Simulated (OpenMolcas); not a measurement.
**Single-point calculation of C$_{2}$H$_{4}$NOSi (part 1 of 2)**

- system: C$_{2}$H$_{4}$NOSi, multiplicity 4
- method: M06-2X/def2-SVP, UKS (OpenMolcas 26.06)

The geometry is that of the parent species in another charge or spin state. The geometry comes from this level: PBE0-D4/def2-TZVP.

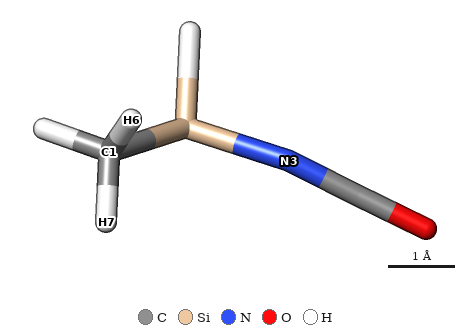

Figure 1. The structure as given in the input (stick view, seen at a tilt; atoms are numbered from 1 in the order of the input). Bond lengths as drawn: C–H 1.09 Å, C–N 1.19 Å, C–O 1.17 Å, C–Si 1.87 Å, H–Si 1.49 Å and N–Si 1.71 Å.

## Input file
```
* C2H4NOSi Kohn-Sham DFT

&GATEWAY
  BasLib=$CurrDir
  Coord
  9
  angstrom
  C       -0.230800       0.936500       1.233300
  Si      -0.019100       0.717300      -0.606900
  N        0.147000      -0.951200      -0.966600
  C       -0.027700      -2.022300      -1.465700
  O       -0.174100      -3.081100      -1.930900
  H        0.625000       0.510600       1.765400
  H       -1.138100       0.442600       1.585600
  H       -0.298200       1.998600       1.479400
  H        1.204500       1.402700      -1.110500
  Basis=def2-SVP
  Group=NoSym

&SEWARD
  GridInput
  Grid=UltraFine
  End of Grid

&SCF
  UHF
  Spin=4
  KSDFT=M062X
  Thresholds=1e-10 1e-07 1e-07 1e-05
  PrOrbitals=1 1
```

Run as:
```bash
export MOLCAS_MEM=1860
pymolcas mol.inp > mol.log
```

## The program's output
```
--- Start Module: gateway ---

                                              &GATEWAY

                       available to each process: 1.9 GB of memory, 1 thread

 Basis Set     1 Label: C.DEF2-SVP
 Basis set is read from library:.
 basistype.tbl is not found

 Basis Set     2 Label: SI.DEF2-SVP
 Basis set is read from library:.
 basistype.tbl is not found

 Basis Set     3 Label: N.DEF2-SVP
 Basis set is read from library:.
 basistype.tbl is not found

 Basis Set     4 Label: C.DEF2-SVP
 Basis set is read from library:.
 basistype.tbl is not found

 Basis Set     5 Label: O.DEF2-SVP
 Basis set is read from library:.
 basistype.tbl is not found

 Basis Set     6 Label: H.DEF2-SVP
 Basis set is read from library:.
 basistype.tbl is not found

++    Symmetry information:
      ---------------------

                    Character Table for C1

                             E
                    a        1  x, y, xy, Rz, z, xz, Ry, yz, Rx, I
--

++    Basis set information:
      ----------------------

      Basis set label: C.DEF2-SVP.........

      Electronic valence basis set:
      ------------------
      Associated Effective Charge   6.000000 au
      Associated Actual Charge      6.000000 au
      Nuclear Model: Point charge

      Shell  nPrim  nBasis  Cartesian Spherical Contaminant
         s       7       3        X
         p       4       2        X
         d       1       1                 X

      Basis set label: SI.DEF2-SVP.........

      Electronic valence basis set:
      ------------------
      Associated Effective Charge  14.000000 au
      Associated Actual Charge     14.000000 au
      Nuclear Model: Point charge

      Shell  nPrim  nBasis  Cartesian Spherical Contaminant
         s      10       4        X
         p       7       3        X
         d       1       1                 X

      Basis set label: N.DEF2-SVP.........

      Electronic valence basis set:
      ------------------
      Associated Effective Charge   7.000000 au
      Associated Actual Charge      7.000000 au
      Nuclear Model: Point charge

      Shell  nPrim  nBasis  Cartesian Spherical Contaminant
         s       7       3        X
         p       4       2        X
         d       1       1                 X

      Basis set label: C.DEF2-SVP.........

      Electronic valence basis set:
      ------------------
      Associated Effective Charge   6.000000 au
      Associated Actual Charge      6.000000 au
      Nuclear Model: Point charge

      Shell  nPrim  nBasis  Cartesian Spherical Contaminant
         s       7       3        X
         p       4       2        X
         d       1       1                 X

      Basis set label: O.DEF2-SVP.........

      Electronic valence basis set:
      ------------------
      Associated Effective Charge   8.000000 au
      Associated Actual Charge      8.000000 au
      Nuclear Model: Point charge

      Shell  nPrim  nBasis  Cartesian Spherical Contaminant
         s       7       3        X
         p       4       2        X
         d       1       1                 X

      Basis set label: H.DEF2-SVP.........

      Electronic valence basis set:
      ------------------
      Associated Effective Charge   1.000000 au
      Associated Actual Charge      1.000000 au
      Nuclear Model: Point charge

      Shell  nPrim  nBasis  Cartesian Spherical Contaminant
         s       4       2        X
         p       1       1        X
--

++    Molecular structure info:
      -------------------------

                    ************************************************
                    **** Cartesian Coordinates / bohr, angstrom ****
                    ************************************************

     Center  Label                x              y              z                     x              y              z
        1      C1              -0.436149       1.769729       2.330599             -0.230800       0.936500       1.233300
        2      SI2             -0.036094       1.355501      -1.146875             -0.019100       0.717300      -0.606900
        3      N3               0.277790      -1.797507      -1.826609              0.147000      -0.951200      -0.966600
        4      C4              -0.052345      -3.821593      -2.769772             -0.027700      -2.022300      -1.465700
        5      O5              -0.329001      -5.822435      -3.648872             -0.174100      -3.081100      -1.930900
        6      H6               1.181079       0.964894       3.336123              0.625000       0.510600       1.765400
        7      H7              -2.150697       0.836393       2.996350             -1.138100       0.442600       1.585600
        8      H8              -0.563516       3.776807       2.795661             -0.298200       1.998600       1.479400
        9      H9               2.276175       2.650719      -2.098541              1.204500       1.402700      -1.110500

                    ***************************************
                    *    InterNuclear Distances / bohr    *
                    ***************************************

               1 C1            2 SI2           3 N3            4 C4            5 O5            6 H6
    1 C1       0.000000
    2 SI2      3.524834        0.000000
    3 N3       5.524243        3.240682        0.000000
    4 C4       7.577860        5.425528        2.257314        0.000000
    5 O5       9.664704        7.607138        4.459695        2.202890        0.000000
    6 H6       2.067428        4.661689        5.924575        7.855809        9.855878        0.000000
    7 H7       2.062527        4.680527        6.007987        7.703770        9.582147        3.351521
    8 H8       2.064187        4.656660        7.290141        9.432445       11.564275        3.352993
    9 H9       5.267839        2.815998        4.884077        6.911106        8.999156        5.794550

               7 H7            8 H8            9 H9
    7 H7       0.000000
    8 H8       3.347455        0.000000
    9 H9       6.989055        5.769327        0.000000

                    *******************************************
                    *    InterNuclear Distances / angstrom    *
                    *******************************************

               1 C1            2 SI2           3 N3            4 C4            5 O5            6 H6
    1 C1       0.000000
    2 SI2      1.865262        0.000000
    3 N3       2.923304        1.714895        0.000000
    4 C4       4.010031        2.871066        1.194519        0.000000
    5 O5       5.114341        4.025524        2.359969        1.165719        0.000000
    6 H6       1.094036        2.466860        3.135150        4.157115        5.215506        0.000000
    7 H7       1.091442        2.476828        3.179290        4.076659        5.070654        1.773548
    8 H8       1.092321        2.464198        3.857776        4.991435        6.119551        1.774328
    9 H9       2.787620        1.490162        2.584542        3.657200        4.762148        3.066344

               7 H7            8 H8            9 H9
    7 H7       0.000000
    8 H8       1.771397        0.000000
    9 H9       3.698449        3.052996        0.000000

                    **************************************
                    *    Valence Bond Angles / degree    *
                    **************************************
                          Atom centers                 Phi
                      6 H6       1 C1       7 H7       108.49
                      6 H6       1 C1       8 H8       108.49
                      7 H7       1 C1       8 H8       108.42
                      3 N3       4 C4       5 O5       178.27
--

            Nuclear Potential Energy            190.77743050 au

--- Stop Module: gateway /rc=_RC_ALL_IS_WELL_ ---

--- Start Module: seward ---

                                              &SEWARD

                       available to each process: 1.9 GB of memory, 1 thread

               SEWARD will generate:
                  Multipole Moment integrals up to order  2
                  Kinetic Energy integrals
                  Nuclear Attraction integrals (point charge)
                  One-Electron Hamiltonian integrals
                  Velocity integrals
                  Orbital angular momentum around ( -0.0871  -1.1244  -1.3280 )
                  Velocity quadrupole around ( -0.0871  -1.1244  -1.3280 )
                  Two-Electron Repulsion integrals

                   Integrals are discarded if absolute value <: 1.00E-14
                   Integral cutoff threshold is set to       <: 1.00E-16

            Nuclear Potential Energy            190.77743050 au

      Basis set specifications :
      Symmetry species         a
      Basis functions           94

--- Stop Module: seward /rc=_RC_ALL_IS_WELL_ ---
--- Module seward spent 3 seconds ---

--- Start Module: scf ---

                                                &SCF

                       available to each process: 1.9 GB of memory, 1 thread

++    Input section:
      --------------

      Header of the integral files:

      Cartesian coordinates in angstrom:
      -----------------------------------------------------
      No.  Label        X            Y            Z
      -----------------------------------------------------
       1   C1        -0.23080000   0.93650000   1.23330000
       2   SI2       -0.01910000   0.71730000  -0.60690000
       3   N3         0.14700000  -0.95120000  -0.96660000
       4   C4        -0.02770000  -2.02230000  -1.46570000
       5   O5        -0.17410000  -3.08110000  -1.93090000
       6   H6         0.62500000   0.51060000   1.76540000
       7   H7        -1.13810000   0.44260000   1.58560000
       8   H8        -0.29820000   1.99860000   1.47940000
       9   H9         1.20450000   1.40270000  -1.11050000
      -----------------------------------------------------
      Nuclear repulsion energy =  190.77743050
--

++    Orbital specifications:
      -----------------------

      Symmetry species               1
                                     a
      Frozen orbitals                0
      Start temperature = 0.500
      End temperature   = 0.010
      Temperature Factor= 0.460
      Deleted orbitals               0
      Total number of orbitals      94
      Number of basis functions     94
--

      Molecular charge                           0.000

      Numerical integration parameters
      --------------------------------
      Radial quadrature type:                         MHL
      Size of radial grid:                            99
      Lebedev angular grid:                           41
      Angular grid pruned with the crowding factor:  1.00E+10
                                 and fading factor:  1.00E+01
      Screening threshold for integral computation:   1.00E-11
      Radial quadrature accuracy:                     1.00E-25
      Maximum batch size:                             128
      AO values are stored on disk
      The same grid will be used for all iterations.

      DFT functional specifications
      -----------------------------
      Using Libxc version: 6.2.2
      Please cite the following reference:
      S. Lehtola, C. Steigemann, M. J.T. Oliveira, and M. A.L. Marques.,  SoftwareX 7, 1–5 (2018) doi:10.1016/j.softx.2017.11.002

      * Minnesota M06-2X hybrid exchange functional
        - Y. Zhao and D. G. Truhlar.,  Theor. Chem. Acc. 120, 215 (2008) doi:10.1007/s00214-007-0310-x
      * Minnesota M06-2X correlation functional
        - Y. Zhao and D. G. Truhlar.,  Theor. Chem. Acc. 120, 215 (2008) doi:10.1007/s00214-007-0310-x

++    Optimization specifications:
      ----------------------------

      SCF Algorithm: Conventional USCF
      D(i)-D(i-1) density differences are used
      Number of density matrices in core                 5
      Maximum number of NDDO SCF iterations            400
      Maximum number of HF SCF iterations              400
      Threshold for SCF energy change             1.00E-10
      Threshold for density matrix                1.00E-07
      Threshold for Fock matrix                   1.00E-07
      Threshold for linear dependence             1.00E-09
      Threshold at which DIIS is turned on        1.50E-01
      Maximum depth in the DIIS procedure                5
      Maximum depth in the BFGS Hessian update          30
      Threshold at which QNR/C2DIIS is turned on  7.50E-02
      Threshold for Norm(delta) (QNR/C2DIIS)      1.00E-05
      All orbitals punched on: UHFORB
--

      Input vectors read from INPORB
      Orbital file label: *Guess orbitals

++ Convergence information
                               UHF M062X      iterations: Energy and convergence statistics

Iter     Tot. M062X      One-elec.       Two-elec.     Energy      Max Dij or  Max Fij      DNorm      TNorm      AccCon     Time
         Energy          Energy          Energy        Change      Delta Norm                                                in Sec.
   1  -490.683416703 -1077.494154613   396.033307412   0.00E+00    1.34E-01*   6.36E-01*    1.09E+01   1.62E+02   None         5.
   2  -492.212607408 -1077.182048621   394.192010715  -1.53E+00*   1.96E-01*   4.49E-01*    2.16E+01   1.60E+02   EDIIS        4.
   3  -480.406657704 -1070.626623774   399.442535573   1.18E+01*   1.36E-01*   3.00E-01*    1.74E+01   1.62E+02   EDIIS        4.
   4  -496.953976129 -1088.057219456   400.325812830  -1.65E+01*   6.93E-01*   1.80E-01*    1.73E+01   1.63E+02   EDIIS        4.
   5  -496.632319164 -1078.049587178   390.639837517   3.22E-01*   2.07E-01*   1.38E-01*    5.93E+00   1.60E+02   EDIIS        4.
   6  -497.339227838 -1084.708101957   396.591443621  -7.07E-01*   6.47E-01*   1.24E-01*    2.71E+00   1.62E+02   EDIIS        4.
   7  -497.144640019 -1082.234964214   394.312893698   1.95E-01*   3.13E-01*   9.08E-02*    7.89E+00   1.61E+02   EDIIS        4.
   8  -497.448437307 -1084.056868699   395.831000893  -3.04E-01*   3.41E-01*   5.94E-02*    2.84E+00   1.62E+02   EDIIS        4.
   9  -497.439722243 -1084.757222943   396.540070202   8.72E-03*   1.65E-01*   3.43E-02*    2.54E+00   1.62E+02   EDIIS        4.

       Fermi aufbau procedure completed!
      nOcc(alpha)=   24
      nOcc(beta) =   21
```

Timing: the OpenMolcas run behind this (9 atoms in its input) needed 2.5 min on one thread of Intel Xeon Platinum 8259CL (Skylake/Cascade Lake). The host was shared with other jobs, which can slow a run.
